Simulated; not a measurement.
# Simulated XPS, UPS and emission spectra of NiSb, part 3 of 4

What would valence photoemission of NiSb look like, and what sets its shape?

DFT, PBE, plane-wave PAW, default files, scalar-relativistic (the session's first sound run).

So far. Step 2 (Self-consistent run, DOS and bands): At this lattice the functional leaves a pressure of 3.8 GPa, which widens the bands against the functional's own equilibrium. The starting moments died away, so the state found is non-magnetic. At the Fermi level the DOS is 1.93 states/eV a cell, and on the broadened curves Ni 3d holds 50 % of the total there. Step 3 (With spin–orbit coupling): The starting moments have collapsed: the run ends non-magnetic.

The database entry behind the starting cell differs from later determinations by our own check (c about 0.3 % short), so it need not match the best structure at ambient conditions.

## (5) With PBEsol

This step: DFT, PBEsol, plane-wave PAW, default files, scalar-relativistic.

The run is repeated with PBEsol on the same cell, to see how much the levels hang on the functional.

The input, input.yaml:

```yaml
crystal:
  lattice:
    - [3.928, 0.0, 0.0]
    - [-1.964, 3.4017477861, 0.0]
    - [0.0, 0.0, 5.12]
  atoms:
    - { symbol: Sb, position: [0.6666666667, 0.3333333333, 0.75] }
    - { symbol: Sb, position: [0.3333333333, 0.6666666667, 0.25] }
    - { symbol: Ni, position: [0.0, 0.0, 0.5], spin: 1.0 }
    - { symbol: Ni, position: [0.0, 0.0, 0.0], spin: 1.0 }
magnetization:
  spin_polarized: true
kpoints:
  mp_grid: { grid: [12, 12, 8] }
  band_path:
    path:
      - [[0.0, 0.0, 0.0], [0.5, 0.0, 0.0], [0.333333, 0.333333, 0.0], [0.0, 0.0, 0.0], [0.0, 0.0, 0.5], [0.5, 0.0, 0.5], [0.333333, 0.333333, 0.5], [0.0, 0.0, 0.5]]
      - [[0.5, 0.0, 0.5], [0.5, 0.0, 0.0]]
      - [[0.333333, 0.333333, 0.5], [0.333333, 0.333333, 0.0]]
    npoints: 10
scf:
  occupations: { method: fermi_dirac, width: 0.05 }
  n_extra_bands: 12
hamiltonian:
  xc: pbesol
  pseudopotentials: { kind: paw }
output:
  forces: true
  stress: true
  dos:
    projected: true
    de: 0.05
    e_range: [-36, 12]
    nscf_kmesh: { grid: [18, 18, 12] }
  fatbands: true
```

Command:

```
> dft run input.yaml --threads 2 --pin off --max-ram 4096MiB --backend cpu --events-out ev --progress --plain --runs-dir out
```

Numbers of over 12 decimals in the logs are rounded to 6 here.

The program printed:

```text
[...]
Crystal: 4 atoms, lattice volume = 68.414 Å³
Basis set: ecut = 420 eV, 1385 PW (Γ), exchange–correlation on 54×54×72 points (8 copies of the dense FFT grid, shifted against one another)
Bands: 45, of which v1, the nominal top of the filled ones, is band 33 counted from 1 (32 counted from 0)
Symmetry: 24 space group operations
[...]
k-points: 95 of 1152
[...]
Starting moments: Σ|m| = 2 μB on 2 of 4 sites
[...]
SCF iter  13: F=-24427.356727 eV  HF=-24427.356727 eV  |F-HF|=8.44e-9  |Δ(HF+E_count)|=  7.53e-10  Δρ=2.06e-6 (↑1.99e-6 ↓2.06e-6)  dr2=7.83e-9  dr2_m=8.50e-13  M=0.000 μB ∫|m|=0.000 μB  ethr=4.31e-12  ⟨swp⟩=8.2  Hψ=40627  notcnv=0
SCF 1 converged in 13 iterations: F = -24427.356727 eV  dr2 = 7.83e-9
[...]
SCF converged after 13 iterations
Magnetization: 0.0000 μB (33.0000 up, 33.0000 down)
Absolute magnetization: 0.0000 μB (∫|ρ↑−ρ↓|, with the PAW one-centre terms)
[...]
Per-site moments (μB) at R_I (Å): [(-9.486573412656211e-10, 1.074201), (-9.48657249527063e-10, 1.074201), (2.1603656587227114e-7, 1.056), (2.1603656590604293e-7, 1.056)]
Free energy (F): -24427.356727 eV
[...]
Internal energy: -24427.341823 eV  (E = F + TS)
E sigma→0 (E₀):  -24427.349275 eV
Entropy (-TS):   -0.014904 eV (-3.726 meV/atom)
Fermi energy:    15.159461 eV
[...]
--- Stress (GPa, compression-positive) ---
       -1.695188      -0.000000       0.000000
       -0.000000      -1.695188       0.000000
        0.000000       0.000000      -2.522641
  P = ⅓ Tr σ = -1.9710 GPa (-19.710 kbar)
--- Band table (eV; the first three rows and the last of 190) ---
  k-point 0 ↑: bands = [... 29 lower, 13.8200, 15.1345, 15.7120, 15.7120, 17.6461, 17.6461, 18.2404, 19.1719, ... 8 higher]
  k-point 1 ↑: bands = [... 29 lower, 13.7130, 15.0505, 15.8978, 15.8978, 17.6380, 17.6380, 18.3999, 18.6829, ... 8 higher]
  k-point 2 ↑: bands = [... 29 lower, 13.4978, 14.8776, 16.3271, 16.3271, 17.5989, 17.5989, 17.6455, 18.8495, ... 8 higher]
  k-point 94 ↓: bands = [... 29 lower, 13.1488, 13.7255, 13.7255, 13.8752, 13.8752, 19.4116, 19.4116, 22.5088, ... 8 higher]
```

The job ended after 71 s (2 threads of Arm Neoverse V1, shared host; peak memory 0.86 GiB; 2.3 min of CPU time).

This step gave:

| Property | Result |
| --- | --- |
| free energy | -24427.3567 eV |
| energy at zero smearing | -24427.3493 eV |
| smearing term TS | 0.01490 eV |
| Fermi energy | 15.16 eV |
| symmetry operations | 24 |
| pressure | -1.971 GPa |
| DOS at the Fermi level | 1.958 states/eV/cell |

Electronic bands along the path, in eV, zero at the Fermi level; # counts the bands kept:

| point | up #13 | up #14 | up #15 | up #16 | down #13 | down #14 | down #15 | down #16 |
| --- | --- | --- | --- | --- | --- | --- | --- | --- |
| Γ | -0.01 | 0.57 | 0.57 | 2.50 | -0.01 | 0.57 | 0.57 | 2.50 |
| M | -1.60 | -1.38 | -1.31 | -0.36 | -1.60 | -1.38 | -1.31 | -0.36 |
| K | -1.35 | -1.35 | -0.61 | -0.61 | -1.35 | -1.35 | -0.61 | -0.61 |
| Γ | -0.01 | 0.57 | 0.57 | 2.50 | -0.01 | 0.57 | 0.57 | 2.50 |
| A | 0.24 | 0.24 | 2.08 | 2.08 | 0.24 | 0.24 | 2.08 | 2.08 |
| L | -1.80 | -1.80 | 0.20 | 0.20 | -1.80 | -1.80 | 0.20 | 0.20 |
| H | -1.42 | -1.42 | -1.27 | -1.27 | -1.42 | -1.42 | -1.27 | -1.27 |
| A | 0.24 | 0.24 | 2.08 | 2.08 | 0.24 | 0.24 | 2.08 | 2.08 |
| jump to L | -1.80 | -1.80 | 0.20 | 0.20 | -1.80 | -1.80 | 0.20 | 0.20 |
| M | -1.60 | -1.38 | -1.31 | -0.36 | -1.60 | -1.38 | -1.31 | -0.36 |
| jump to H | -1.42 | -1.42 | -1.27 | -1.27 | -1.42 | -1.42 | -1.27 | -1.27 |
| K | -1.35 | -1.35 | -0.61 | -0.61 | -1.35 | -1.35 | -0.61 | -0.61 |

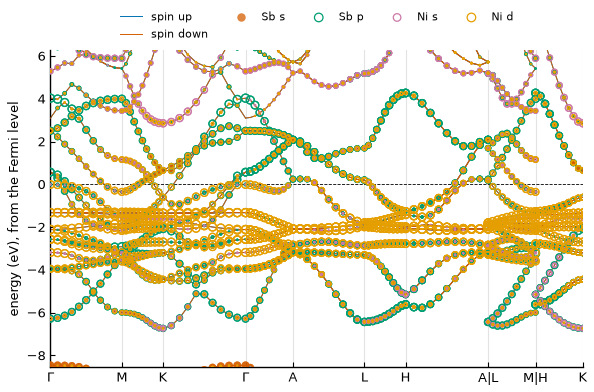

Electronic bands along the path; the two colours are the two spins; dots are coloured as in the legend, and their area grows with the weight.

The two runs compared:

| quantity | this run | base run | difference |
| --- | --- | --- | --- |
| DOS at the Fermi level (states/eV/cell) | 1.9584 | 1.9261 | 0.0323 |

The starting moments have collapsed: the run ends non-magnetic.

## (6) With RPBE

This step: DFT, RPBE, plane-wave PAW, default files, scalar-relativistic.

The run is repeated with RPBE on the same cell, to see how much the levels hang on the functional.

input.yaml, as its differences from that of step 5:

```diff
@@ -24,3 +24,3 @@
 hamiltonian:
-  xc: pbesol
+  xc: rpbe
   pseudopotentials: { kind: paw }
```

The program printed:

```text
[...]
Crystal: 4 atoms, lattice volume = 68.414 Å³
Basis set: ecut = 420 eV, 1385 PW (Γ), exchange–correlation on 54×54×72 points (8 copies of the dense FFT grid, shifted against one another)
Bands: 45, of which v1, the nominal top of the filled ones, is band 33 counted from 1 (32 counted from 0)
Symmetry: 24 space group operations
[...]
k-points: 95 of 1152
[...]
Starting moments: Σ|m| = 2 μB on 2 of 4 sites
[...]
SCF iter  13: F=-24676.716129 eV  HF=-24676.716129 eV  |F-HF|=2.07e-9  |Δ(HF+E_count)|=  6.37e-10  Δρ=1.13e-6 (↑1.13e-6 ↓1.07e-6)  dr2=2.41e-9  dr2_m=6.17e-13  M=0.000 μB ∫|m|=0.000 μB  ethr=9.39e-12  ⟨swp⟩=8.5  Hψ=37425  notcnv=0
SCF 1 converged in 13 iterations: F = -24676.716129 eV  dr2 = 2.41e-9
[...]
SCF converged after 13 iterations
Magnetization: 0.0000 μB (33.0000 up, 33.0000 down)
Absolute magnetization: 0.0000 μB (∫|ρ↑−ρ↓|, with the PAW one-centre terms)
[...]
Per-site moments (μB) at R_I (Å): [(2.1878272457429168e-8, 1.074201), (2.1878272530532614e-8, 1.074201), (1.6958536750788932e-7, 1.056), (1.695853674285514e-7, 1.056)]
Free energy (F): -24676.716129 eV
[...]
Internal energy: -24676.701624 eV  (E = F + TS)
E sigma→0 (E₀):  -24676.708876 eV
Entropy (-TS):   -0.014505 eV (-3.626 meV/atom)
Fermi energy:    15.460414 eV
[...]
--- Stress (GPa, compression-positive) ---
        6.939711      -0.000000       0.000000
        0.000000       6.939711       0.000000
        0.000000       0.000000       6.329746
  P = ⅓ Tr σ = 6.7364 GPa (67.364 kbar)
--- Band table (eV; the first three rows and the last of 190) ---
  k-point 0 ↑: bands = [... 29 lower, 14.1100, 15.4205, 16.0091, 16.0091, 17.9340, 17.9340, 18.5838, 19.5004, ... 8 higher]
  k-point 1 ↑: bands = [... 29 lower, 14.0002, 15.3404, 16.1959, 16.1959, 17.9269, 17.9269, 18.7402, 19.0211, ... 8 higher]
  k-point 2 ↑: bands = [... 29 lower, 13.7802, 15.1778, 16.6271, 16.6271, 17.8908, 17.8908, 17.9896, 19.1826, ... 8 higher]
  k-point 94 ↓: bands = [... 29 lower, 13.4260, 14.0372, 14.0372, 14.1509, 14.1509, 19.7243, 19.7243, 22.8120, ... 8 higher]
```

Run time: 73 s. Hardware: 2 threads; peak memory 0.86 GiB.

This step gave:

* free energy: -24676.7161 eV
* energy at zero smearing: -24676.7089 eV
* smearing term TS: 0.01451 eV
* Fermi energy: 15.46 eV
* pressure: 6.736 GPa
* share of occupied states in no projected shell: 0.0096 of the occupied states in the window
* DOS at the Fermi level: 1.908 states/eV/cell

The electronic bands at the labelled points (eV, zero at the Fermi level; # counts the bands kept):

| point | up #13 | up #14 | up #15 | up #16 | down #13 | down #14 | down #15 | down #16 |
| --- | --- | --- | --- | --- | --- | --- | --- | --- |
| Γ | -0.03 | 0.56 | 0.56 | 2.49 | -0.03 | 0.56 | 0.56 | 2.49 |
| M | -1.60 | -1.40 | -1.32 | -0.33 | -1.60 | -1.40 | -1.32 | -0.33 |
| K | -1.36 | -1.36 | -0.62 | -0.62 | -1.36 | -1.36 | -0.62 | -0.62 |
| Γ | -0.03 | 0.56 | 0.56 | 2.49 | -0.03 | 0.56 | 0.56 | 2.49 |
| A | 0.27 | 0.27 | 2.08 | 2.08 | 0.27 | 0.27 | 2.08 | 2.08 |
| L | -1.82 | -1.82 | 0.18 | 0.18 | -1.82 | -1.82 | 0.18 | 0.18 |
| H | -1.41 | -1.41 | -1.29 | -1.29 | -1.41 | -1.41 | -1.29 | -1.29 |
| A | 0.27 | 0.27 | 2.08 | 2.08 | 0.27 | 0.27 | 2.08 | 2.08 |
| jump to L | -1.82 | -1.82 | 0.18 | 0.18 | -1.82 | -1.82 | 0.18 | 0.18 |
| M | -1.60 | -1.40 | -1.32 | -0.33 | -1.60 | -1.40 | -1.32 | -0.33 |
| jump to H | -1.41 | -1.41 | -1.29 | -1.29 | -1.41 | -1.41 | -1.29 | -1.29 |
| K | -1.36 | -1.36 | -0.62 | -0.62 | -1.36 | -1.36 | -0.62 | -0.62 |

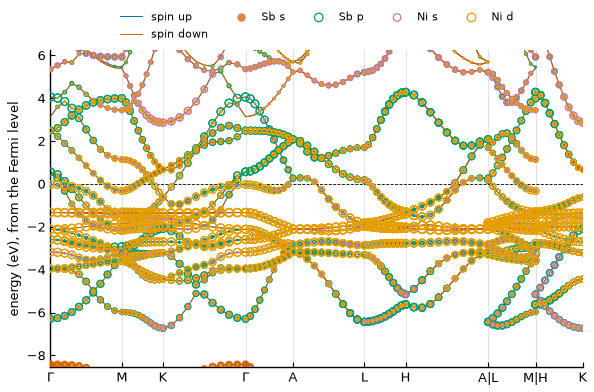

Electronic bands along the path; the two colours are the two spins; dots are coloured as in the legend, and their area grows with the weight.

The DOS has structure finer than the step of the table below, so its rows give means over 2.5 eV, whole bins alone (the curve runs from -30.8 to 9.57 eV). Peaks (eV: height): total -29.32: 183; Ni 3d -2.73: 7.40, -2.02: 18.0, -1.43: 10.0; Sb 5p -5.42: 1.41, -3.52: 1.98, -3.02: 2.17, -2.62: 2.24; Sb 5s -9.62: 2.11; Ni 4s -6.22: 0.314, -3.52: 0.233, -2.02: 0.204, 5.28: 0.761.

* holds the states left over by the projection beside any projected weight of its own. Table of DOS by E, zero at the Fermi level; means over each step; values in states/eV/cell:

| E (eV) | total | Ni 3d | Sb 5p | Sb 5s | Ni 4s | Ni 4p* | Sb 4d |
| --- | --- | --- | --- | --- | --- | --- | --- |
| -15.0 | 0 | 0 | 0 | 0 | 0 | 0 | 0 |
| -12.5 | 0.323 | 0.00139 | 0.0371 | 0.184 | 0.0997 | 7.3e-4 | 0 |
| -10.0 | 1.23 | 0.0615 | 0.129 | 0.920 | 0.107 | 0.00822 | 5.8e-4 |
| -7.5 | 0.175 | 0.0127 | 0.0831 | 0.0507 | 0.0270 | 0.00175 | 0 |
| -5.0 | 1.96 | 0.536 | 1.11 | 0.110 | 0.174 | 0.0237 | 0.00157 |
| -2.5 | 6.93 | 5.64 | 1.01 | 0.0519 | 0.0983 | 0.134 | 0.00388 |
| 0.0 | 2.27 | 1.28 | 0.732 | 0.137 | 0.0490 | 0.0754 | 9.4e-4 |
| 2.5 | 1.53 | 0.306 | 0.934 | 0.0609 | 0.105 | 0.122 | 5.8e-4 |
| 5.0 | 1.73 | 0.0758 | 0.403 | 0.0423 | 0.506 | 0.707 | 7.6e-4 |
| 7.5 | 2.11 | 0.0336 | 0.162 | 0.0209 | 0.159 | 1.73 | 2.1e-4 |

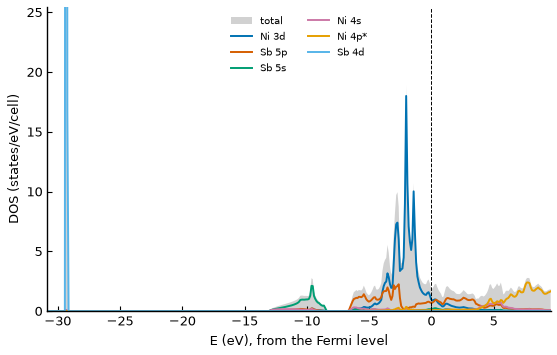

DOS against E. The peaks of deep states run off the scale.

Simulated valence spectra by photon energy, shown to 13 eV, since a deeper line would dwarf them at some energies; the 100 % can be that line's tail at the edge; this run's widths, added to any smearing of the DOS itself: Gaussian 0.45 eV, Lorentzian 0.05 eV plus 0.03 an eV of depth. Intensity against binding energy, zero at the Fermi level; values in % of the maximum within 13 eV:

| binding energy (eV) | 21.2 eV | 60 eV | 900 eV | 1486.7 eV | 5950 eV |
| --- | --- | --- | --- | --- | --- |
| -1 | 0.670 | 0.598 | 0.647 | 0.852 | 0.824 |
| 0 | 19.6 | 8.75 | 10.7 | 13.9 | 19.5 |
| 1 | 42.7 | 34.6 | 37.1 | 41.3 | 33.1 |
| 2 | 69.0 | 99.0 | 99.0 | 99.1 | 34.7 |
| 3 | 91.8 | 49.7 | 56.1 | 66.8 | 65.8 |
| 4 | 59.1 | 16.8 | 22.6 | 32.3 | 50.9 |
| 5 | 39.8 | 5.47 | 10.4 | 18.7 | 42.6 |
| 6 | 39.2 | 3.27 | 8.45 | 17.4 | 44.5 |
| 7 | 3.47 | 0.717 | 1.27 | 2.44 | 5.70 |
| 8 | 1.10 | 0.644 | 1.19 | 2.42 | 7.21 |
| 9 | 3.36 | 2.09 | 6.40 | 14.5 | 56.3 |
| 10 | 6.12 | 2.57 | 9.24 | 21.6 | 85.3 |
| 11 | 4.11 | 1.54 | 5.71 | 13.6 | 52.1 |
| 12 | - | 1.08 | 3.40 | 7.96 | 28.9 |

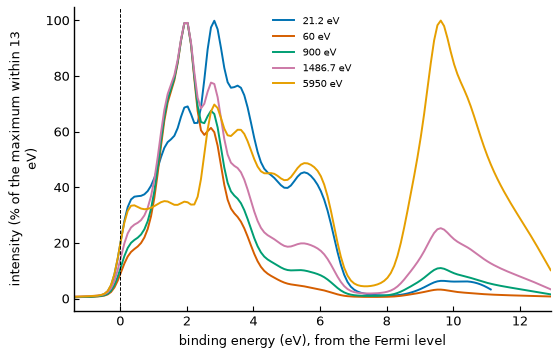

Intensity against binding energy.

Spectra as before, but with a recipe of its own (widths, and in some runs the light), which changes peak heights and what is resolved: Gaussian 0.45 eV, Lorentzian 0.05 eV plus 0.03 times the binding energy, linear light, analyser at 0°, Fermi edge at 300 K; some photon energies differ too.

Side by side:

| quantity | this run | base run | difference |
| --- | --- | --- | --- |
| DOS at the Fermi level (states/eV/cell) | 1.9083 | 1.9261 | -0.0178 |

The starting moments have collapsed: the run ends non-magnetic.

## (7) All-electron datasets

This step: DFT, PBE, all-electron PAW with datasets made for the crystal, scalar-relativistic.

Datasets made for this crystal, with the cores solved again in each pass, check the frozen files.

input.yaml, as its differences from that of step 6:

```diff
@@ -24,4 +24,4 @@
 hamiltonian:
-  xc: rpbe
-  pseudopotentials: { kind: paw }
+  xc: pbe
+  pseudopotentials: { kind: all_electron, datasets: crystal }
 output:
```

The program printed:

```text
hamiltonian.pseudopotentials.datasets: crystal makes datasets for this crystal and solves the spheres of its atoms anew in each pass: cutoff 280.0 eV, the density's 1120.0 eV; recipe <digest>.33, for an error of 0.50 meV an atom under PBE, 2.0 meV for the cell; an energy difference from a run of another recipe may be off by several times the error for the cell, under r2SCAN by more, where some 0.1 meV an atom stays at smaller errors; Ni in spheres of 1.275 Å, 18 of its electrons in bands; Sb in spheres of 1.323 Å, 15 of its electrons in bands
scf.n_extra_bands = 12 over 33 filled bands (N_el = 66.0): the run solves 45 bands
Engine: dft, aarch64-unknown-linux-gnu
Pseudopotentials: kind: all_electron
Pseudopotential: Sb, paw, valence charge 15, recommended cutoff 280 eV (normal), crystal/all_electron/pbe/scalar/gaussian/Sb, Koelling and Harmon's equation, gaussian nucleus
Pseudopotential: Ni, paw, valence charge 18, recommended cutoff 280 eV (normal), crystal/all_electron/pbe/scalar/gaussian/Ni, Koelling and Harmon's equation, gaussian nucleus
Functional definition: PBE
  parameter kappa = 0.804
  parameter beta = 0.066725
  exchange = pbe_x(kappa = kappa, mu = beta*pi^2/3)
  correlation = pbe_c(beta = beta)
Error: memory limit exceeded: the `nscf pass` phase of `dos mesh` needs 5.03 GiB against the run's memory maximum of 4.00 GiB; largest carriers: site augmentations 4.16 GiB, unmodelled-tail allowance 0.30 GiB, wavefunctions 0.28 GiB, ion tables 0.17 GiB, source scf tables 0.08 GiB; a later phase of this entry needs more than this one; wavefunction blocks cannot be spilled: a non-self-consistent pass keeps every wavefunction block in memory
with nothing else changed it takes a maximum of at least 5.03 GiB, with nothing to spare, and 5.54 GiB leaves up to a tenth: --max-ram 5.54GiB where that set the maximum, else more of the term that did, and with no share typed, where 5.54 GiB is over 0.88 of the host's memory or its container's limit, a share of 0.88 or more that holds the maximum too (--max-ram-frac F), where one does; The budget is ten elevenths of [...]
`dos mesh` follows the SCF: where the deck gives it k-points, a mesh or a band count of its own, those are what to reduce (not on a resume, whose deck is fixed)
```

Elapsed: 0.71 s, on 2 threads; peak memory 0.2 GiB.

The input was rejected at the start.

The program's message: “Error: memory limit exceeded: the `nscf pass` phase of `dos mesh` needs 5.03 GiB against the run's memory maximum of 4.00 GiB; largest carriers: site augmentations 4.16 GiB, unmodelled-tail allowance …”

## (8) Another try

In this try the input is made faulty on purpose, to show what that does.

This step: DFT, PBE, plane-wave PAW, default files, scalar-relativistic; changed: scf.occupations = {"method": "fixed"}, scf.max_iter = 100.

input.yaml, the sections that differ from step 7:

```yaml
kpoints:
  mp_grid: { grid: [12, 12, 8] }
scf:
  occupations: { method: fixed }
  n_extra_bands: 12
  max_iter: 100
hamiltonian:
  xc: pbe
  pseudopotentials: { kind: paw }
output:
  forces: true
  stress: true
  dos:
    projected: true
    de: 0.05
    e_range: [-36, 12]
    nscf_kmesh: { grid: [18, 18, 12] }
# crystal, magnetization: as in step 7
```

The program printed:

```text
Error: inconsistent input (scf.occupations.method, magnetization): a σ = 0 step fill (method: fixed, or a smearing width below the step floor) with no hard lock on the total moment puts the same N_el/2 bands in each spin channel, which gives a total moment of zero, but the starting moments sum to +2.0000 μB; make the starting moments (crystal.atoms[].spin / magnetization.per_species / magnetization.initial_magnetization) sum to zero, or set magnetization.spin_locking.lock_magnetization: hard with an even integer magnetization.initial_magnetization, or use a smearing method with a finite width, such as fermi_dirac
```

Elapsed: 0.06 s, on 2 threads; peak memory 0.081 GiB.

The input was rejected at the start.

The program's message: “Error: inconsistent input (scf.occupations.method, magnetization): a σ = 0 step fill (method: fixed, or a smearing width below the step floor) with no hard lock on the total moment puts the same N_el/ …”

The change that led to it: scf.occupations = {"method": "fixed"}.

[end of part 3 of 4]

[Logs are printed without paths, hosts, clocks, repeated set-up lines and the standing remarks that a program may print on its own settings, such as how far it seeks lower states.]

[Hosts, paths, dates, database ids (printed as entryN), source tags and the programs' standing remarks are cut or masked in the printed files.]

[Maps of the electrostatic potential energy from the program leave out the sawtooth potential of an applied field or a dipole correction, so their vacuum need not be flat; work functions include it.]

[Peak lists hold at most the 14 tallest peaks of each spectrum; further lines can be left out.]
